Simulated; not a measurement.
# Geometry relaxation of ThPtSi (part 1 of 2)

ThPtSi (6 atoms in the cell), computed with DFT RPBE, scalar-relativistic, plane waves, PAW, no spin polarisation.

The structure derives from a Materials Project entry. It belongs to a series of runs on one base structure; here: volume 21.733 Å³/atom. Figures and captions count atoms from 1; the log counts them from 0 in places.

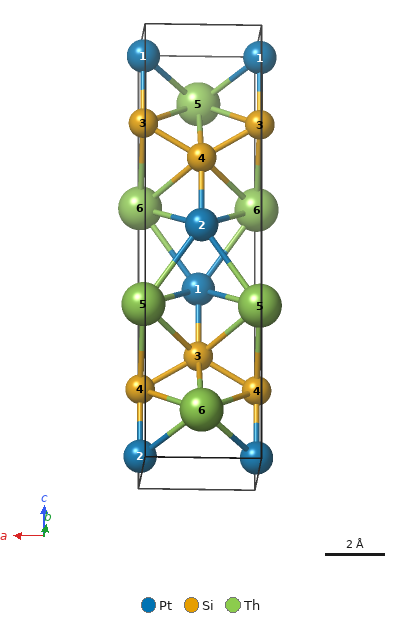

Figure 1. The starting structure (ball-and-stick view of the cell 2 times as large as that of the calculation, set on its symmetry axes, seen at an oblique angle; atoms are numbered from 1 in the order of the input).

### Input file
```yaml
crystal:
  lattice:
    - [-2.0034864374, 2.1109663927, 7.7078763495]
    - [2.0034864374, -2.1109663927, 7.7078763495]
    - [2.0034864374, 2.1109663927, -7.7078763495]
  atoms:
    - { symbol: Pt, position: [0.693789662, 0.943789662, 0.75] }
    - { symbol: Pt, position: [0.306210338, 0.056210338, 0.25] }
    - { symbol: Si, position: [0.5388478147, 0.7888478147, 0.75] }
    - { symbol: Si, position: [0.4611521853, 0.2111521853, 0.25] }
    - { symbol: Th, position: [0.121003096, 0.371003096, 0.75] }
    - { symbol: Th, position: [0.878996904, 0.628996904, 0.25] }
basis:
  ecutwfc: 420
  ecutrho_ratio: 4
kpoints:
  mp_grid: { grid: [8, 8, 8] }
hamiltonian:
  xc: rpbe
scf:
  occupations: { method: gaussian, width: 0.05 }
output:
  forces: true
  stress: true
  eigenvalues: true
relax:
  f_tol: 0.01
  max_steps: 40
  cell: { stress_tol: 0.1, fix: [volume] }
```

Run on 8 threads of Arm Neoverse V1, 24 GiB of memory available, shared host.

Launched with:
```bash
dft run input.yaml --threads 8 --pin off --max-ram 12288MiB --backend cpu --events-out ev --progress --plain --runs-dir out
```

### What the program printed
```
basis.fft_grid_basis auto: the FFT boxes are laid along the combinations [[1, 0, 1], [0, 1, 1], [0, 0, 1]] of the cell's own vectors, 4.222, 4.007 and 8.239 Å long. The dense box has 30×27×60 points. Along the cell's own vectors, as sized, it would have 60×60×60, 4.44 times as many. Of the 8 symmetry operations that the crystal satisfies within crystal.symmetry.tolerance (time reversal apart; of a slab, those that keep its plane) the dense box along the cell's own vectors carries 8, and the one as laid loses 6 of those. basis.fft_grid_basis: typed keeps the cell's own vectors: state it where this run's energies or levels are differenced outside the engine with another run's, or held beside a run that keeps those vectors.
Engine: dft, aarch64-unknown-linux-gnu
Pseudopotentials: kind: paw
Pseudopotential: Pt, paw, valence charge 18, recommended cutoff 420 eV (normal), Pt.paw
Pseudopotential: Si, paw, valence charge 4, recommended cutoff 420 eV (normal), Si.paw
Pseudopotential: Th, paw, valence charge 12, recommended cutoff 420 eV (normal), Th.paw
Functional definition: RPBE
  parameter kappa = 0.804
  parameter beta = 0.06672455060314922
  exchange = rpbe_x(kappa = kappa, mu = beta*pi^2/3)
  correlation = pbe_c(beta = beta)
Crystal: 6 atoms, lattice volume = 130.395 Å³
Basis set: ecut = 420 eV, 2545 PW (Γ), FFT grids on a1+a3, a2+a3, a3, exchange–correlation on 60×54×120 points (8 copies of the dense FFT grid, shifted against one another)
Bands: 41, of which v1, the nominal top of the filled ones, is band 34 counted from 1 (33 counted from 0)
Symmetry: 8 space group operations
Space group: Imma (ITA 74), of the structure as read, at distance tolerance 5.1e-5 Å
k-points: 95 of 512
Non-local potential: Pt, projectors of the file, l = 0: 3, l = 1: 2, l = 2: 2, l = 3: 1
Non-local potential: Si, projectors of the file, l = 0: 2, l = 1: 2, l = 2: 2
Non-local potential: Th, projectors of the file, l = 0: 3, l = 1: 2, l = 2: 2, l = 3: 3
PAW form: soft (Blöchl's): semilocal exchange-correlation on the pseudo side does not see the compensation charge
PAW frozen core: Pt, regenerated for the run's functional, and the local potential with it (the file was generated under x = pbe(κ = 0.804, μ = 0.2195149727645171), c = pbe(β = 0.06672455060314922))
PAW frozen core: Si, regenerated for the run's functional, and the local potential with it (the file was generated under x = pbe(κ = 0.804, μ = 0.2195149727645171), c = pbe(β = 0.06672455060314922))
PAW frozen core: Th, regenerated for the run's functional, and the local potential with it (the file was generated under x = pbe(κ = 0.804, μ = 0.2195149727645171), c = pbe(β = 0.06672455060314922))
PAW one-centre angular grid: Pt, 590 points (default); XC on 64 Gauss nodes
PAW one-centre angular grid: Si, 110 points (default); XC on 64 Gauss nodes
PAW one-centre angular grid: Th, 590 points (default); XC on 64 Gauss nodes
Initial density: superposition of atomic densities (neutral atoms: chi_scale 0, normalization atom), corrected by the library's trained network
Initial wavefunctions: pseudopotential atomic-orbital guess
Functional: x = rpbe, c = pbe(β = 0.06672455060314922)
SCF iter   1: F=—  HF=-52861.036038 eV  |F-HF|=—  |Δ(HF+E_count)|=         —  Δρ=5.29e-3  dr2=4.32e-2  ethr=1.77e-3  ⟨swp⟩=7.1  Hψ=16227  notcnv=0
preconditioner: auto → Kerker (q_TF=auto, 2.448 Å⁻¹)  [metal: Δε(μ)=0.006 eV  Ē_g=8.578 eV  σ=0.050 eV  W_gap=0.07  n_scr=34 (ndim 8)  ℏωp=22.5 eV  f_vac=0.000  D(μ)=2.69/eV (n_scr^D=16)]
SCF iter   2: F=—  HF=-52861.034048 eV  |F-HF|=—  |Δ(HF+E_count)|=   1.99e-3  Δρ=2.85e-3  dr2=1.48e-2  ethr=6.35e-5  ⟨swp⟩=2.7  Hψ=6193  notcnv=0  defer=28
SCF iter   3: F=—  HF=-52861.032664 eV  |F-HF|=—  |Δ(HF+E_count)|=   1.38e-3  Δρ=1.37e-3  dr2=3.94e-3  ethr=2.17e-5  ⟨swp⟩=2.4  Hψ=5219  notcnv=0  defer=28
SCF iter   4: F=—  HF=-52861.032029 eV  |F-HF|=—  |Δ(HF+E_count)|=   6.34e-4  Δρ=3.09e-4  dr2=4.30e-4  ethr=5.80e-6  ⟨swp⟩=2.0  Hψ=5277  notcnv=0  defer=28
SCF iter   5: F=—  HF=-52861.031970 eV  |F-HF|=—  |Δ(HF+E_count)|=   5.90e-5  Δρ=1.10e-4  dr2=4.49e-5  ethr=6.32e-7  ⟨swp⟩=2.3  Hψ=5028  notcnv=0  defer=28
SCF iter   6: F=—  HF=-52861.031980 eV  |F-HF|=—  |Δ(HF+E_count)|=   9.58e-6  Δρ=2.58e-5  dr2=1.74e-6  ethr=6.61e-8  ⟨swp⟩=2.1  Hψ=5242  notcnv=0  defer=131
SCF iter   7: F=-52861.031980 eV  HF=-52861.031980 eV  |F-HF|=7.97e-9  |Δ(HF+E_count)|=   3.45e-8  Δρ=4.85e-6  dr2=4.86e-8  ethr=1.47e-10  ⟨swp⟩=12.8  Hψ=20296  notcnv=0
SCF 1 converged in 7 iterations: F = -52861.031980 eV  dr2 = 4.86e-8
  greatest PAW one-centre occupation: 1.000 electrons in one spin orbital (limit 2), on the Pt atom at site 1 (counted from 0), in its partial waves of l = 0
relax step   1: F+E_penalty+E_count = -52861.03197993 eV  Δ(F+E_penalty+E_count) = +0.000e0 eV  max|allowed force component| = 4.628e-2 eV/Å  Δτ_max = 0.0000 Å  P = +0.238 GPa  Ω = 130.395 Å³  fix = [volume]  reactions: volume +0.238 GPa  (7 SCF iters, dr2 threshold 1.00e-7 eV, accepted)
Initial density: handed on by an earlier stage of this run
Initial wavefunctions: those handed on with the density
iter 1 solved again at ethr=3.16e-6 eV; its pass at ethr=3.10e-3 eV (dr2=2.15e-3 eV) is discarded
SCF iter   1: F=—  HF=-52861.032453 eV  |F-HF|=—  |Δ(HF+E_count)|=         —  Δρ=5.33e-4  dr2=2.14e-3  ethr=3.16e-6  ⟨swp⟩=1.6  Hψ=18762  notcnv=0
preconditioner: auto → Kerker (q_TF=auto, 2.448 Å⁻¹)  [metal: Δε(μ)=0.004 eV  Ē_g=8.591 eV  σ=0.050 eV  W_gap=0.04  n_scr=34 (ndim 8)  ℏωp=22.5 eV  f_vac=0.000  D(μ)=2.96/eV (n_scr^D=20)]
SCF iter   2: F=—  HF=-52861.032293 eV  |F-HF|=—  |Δ(HF+E_count)|=   1.59e-4  Δρ=3.13e-4  dr2=8.50e-4  ethr=3.14e-6  ⟨swp⟩=1.0  Hψ=3895  notcnv=0
SCF iter   3: F=—  HF=-52861.032178 eV  |F-HF|=—  |Δ(HF+E_count)|=   1.15e-4  Δρ=9.02e-5  dr2=2.92e-5  ethr=1.25e-6  ⟨swp⟩=2.6  Hψ=5722  notcnv=0
SCF iter   4: F=—  HF=-52861.032178 eV  |F-HF|=—  |Δ(HF+E_count)|=   2.00e-7  Δρ=4.40e-5  dr2=3.14e-6  ethr=4.29e-8  ⟨swp⟩=2.0  Hψ=5240  notcnv=0
SCF iter   5: F=—  HF=-52861.032177 eV  |F-HF|=—  |Δ(HF+E_count)|=   5.43e-7  Δρ=1.14e-5  dr2=6.01e-7  ethr=4.61e-9  ⟨swp⟩=2.0  Hψ=5475  notcnv=0
SCF iter   6: F=-52861.032177 eV  HF=-52861.032177 eV  |F-HF|=6.62e-10  |Δ(HF+E_count)|=   5.95e-8  Δρ=2.93e-6  dr2=1.52e-8  ethr=1.97e-10  ⟨swp⟩=8.5  Hψ=17082  notcnv=0
SCF 2 converged in 6 iterations: F = -52861.032177 eV  dr2 = 1.52e-8
relax step   2: F+E_penalty+E_count = -52861.03217717 eV  Δ(F+E_penalty+E_count) = -1.972e-4 eV  max|allowed force component| = 1.106e-2 eV/Å  Δτ_max = 0.0046 Å  P = +0.280 GPa  Ω = 130.395 Å³  energy of the carried Pulay correction = +1.043e-15 eV  fix = [volume]  reactions: volume +0.280 GPa  (6 SCF iters, dr2 threshold 1.34e-7 eV, accepted)
iter 1 solved again at ethr=5.65e-7 eV; its pass at ethr=3.10e-3 eV (dr2=3.84e-4 eV) is discarded
SCF iter   1: F=—  HF=-52861.032252 eV  |F-HF|=—  |Δ(HF+E_count)|=         —  Δρ=2.06e-4  dr2=4.14e-4  ethr=5.65e-7  ⟨swp⟩=2.2  Hψ=19451  notcnv=0
preconditioner: auto → Kerker (q_TF=auto, 2.448 Å⁻¹)  [metal: Δε(μ)=0.014 eV  Ē_g=8.588 eV  σ=0.050 eV  W_gap=0.16  n_scr=32 (ndim 8)  ℏωp=22.5 eV  f_vac=0.000  D(μ)=2.83/eV (n_scr^D=16)]
SCF iter   2: F=—  HF=-52861.032226 eV  |F-HF|=—  |Δ(HF+E_count)|=   2.54e-5  Δρ=1.19e-4  dr2=1.53e-4  ethr=5.65e-7  ⟨swp⟩=1.0  Hψ=3895  notcnv=0
SCF iter   3: F=—  HF=-52861.032206 eV  |F-HF|=—  |Δ(HF+E_count)|=   2.05e-5  Δρ=6.33e-5  dr2=1.97e-5  ethr=2.25e-7  ⟨swp⟩=2.9  Hψ=5873  notcnv=0
SCF iter   4: F=—  HF=-52861.032210 eV  |F-HF|=—  |Δ(HF+E_count)|=   4.04e-6  Δρ=1.95e-5  dr2=5.39e-7  ethr=2.90e-8  ⟨swp⟩=2.0  Hψ=5077  notcnv=0
SCF iter   5: F=—  HF=-52861.032210 eV  |F-HF|=—  |Δ(HF+E_count)|=   4.63e-7  Δρ=4.89e-6  dr2=7.65e-8  ethr=7.93e-10  ⟨swp⟩=2.0  Hψ=5576  notcnv=0
SCF iter   6: F=-52861.032210 eV  HF=-52861.032210 eV  |F-HF|=6.55e-10  |Δ(HF+E_count)|=   5.81e-9  Δρ=1.20e-6  dr2=2.78e-9  ethr=1.12e-11  ⟨swp⟩=5.3  Hψ=17652  notcnv=0
SCF 3 converged in 6 iterations: F = -52861.032210 eV  dr2 = 2.78e-9
relax step   3: F+E_penalty+E_count = -52861.03221040 eV  Δ(F+E_penalty+E_count) = -3.322e-5 eV  max|allowed force component| = 5.516e-3 eV/Å  Δτ_max = 0.0021 Å  P = +0.281 GPa  Ω = 130.395 Å³  energy of the carried Pulay correction = +9.400e-18 eV  fix = [volume]  reactions: volume +0.281 GPa  (6 SCF iters, dr2 threshold 7.65e-9 eV, accepted)
Initial wavefunctions: pseudopotential atomic-orbital guess (no wavefunctions were taken with the density)
iter 1 solved again at ethr=1.01e-6 eV; its pass at ethr=3.10e-3 eV (dr2=6.86e-4 eV) is discarded
SCF iter   1: F=—  HF=-52861.032196 eV  |F-HF|=—  |Δ(HF+E_count)|=         —  Δρ=1.25e-5  dr2=8.22e-9  ethr=1.01e-6  ⟨swp⟩=3.1  Hψ=25308  notcnv=0
eigensolver tolerance schedule: the retry pair's looser diagonalisation over-reported the residual by 83503.14 of it (diagonalisation noise at an unbounded share of the residual, at the tolerance the schedule requests for it); recorded, not acted on — ethr = c·dr2/N_el stays at c = 1.0e-1
preconditioner: auto → Kerker (q_TF=auto, 2.448 Å⁻¹)  [metal: Δε(μ)=0.012 eV  Ē_g=8.589 eV  σ=0.050 eV  W_gap=0.14  n_scr=32 (ndim 8)  ℏωp=22.5 eV  f_vac=0.000  D(μ)=2.86/eV (n_scr^D=20)]
SCF iter   2: F=—  HF=-52861.032208 eV  |F-HF|=—  |Δ(HF+E_count)|=   1.18e-5  Δρ=6.34e-6  dr2=2.57e-9  ethr=1.21e-11  ⟨swp⟩=4.0  Hψ=11890  notcnv=0
SCF iter   3: F=—  HF=-52861.032208 eV  |F-HF|=—  |Δ(HF+E_count)|=   2.85e-7  Δρ=1.69e-6  dr2=4.51e-10  ethr=3.77e-12  ⟨swp⟩=2.2  Hψ=5477  notcnv=0
SCF iter   4: F=-52861.032208 eV  HF=-52861.032208 eV  |F-HF|=2.18e-11  |Δ(HF+E_count)|=   2.07e-8  Δρ=2.23e-7  dr2=1.13e-10  ethr=1.00e-12  ⟨swp⟩=9.0  Hψ=15478  notcnv=0
SCF 4 converged in 4 iterations: F = -52861.032208 eV  dr2 = 1.13e-10
relax step   4: F+E_penalty+E_count = -52861.03220838 eV  Δ(F+E_penalty+E_count) = +2.019e-6 eV  max|allowed force component| = 5.506e-3 eV/Å  Δτ_max = 0.0000 Å  P = +0.281 GPa  Ω = 130.395 Å³  fix = [volume]  reactions: volume +0.281 GPa  stress off target by 1.46e-2 GPa on what of the cell is left free  SCF on the basis re-selected at this cell (its energy is not comparable with the rows above)  (4 SCF iters)
```

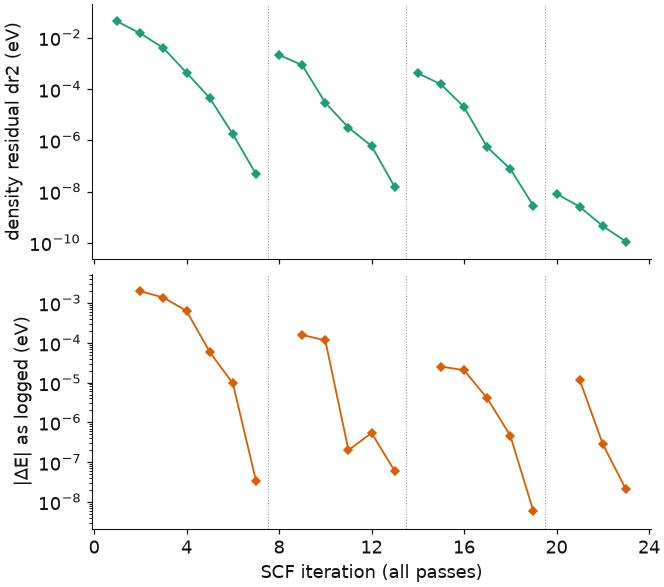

Figure 2. Convergence of the self-consistent field: density residual dr2 and size of the energy change against the SCF iteration. The dotted lines part the SCF passes of the relaxation: geometry steps, rejected trials and re-solves on a re-selected basis. The passes take 7, 6, 6 and 4 iterations.

Run time: the RPBE fixed-volume relaxation behind this (6 atoms in its input) needed 20 s on 8 threads of Arm Neoverse V1. The machine was shared, so the time is rough. The program was a development build.
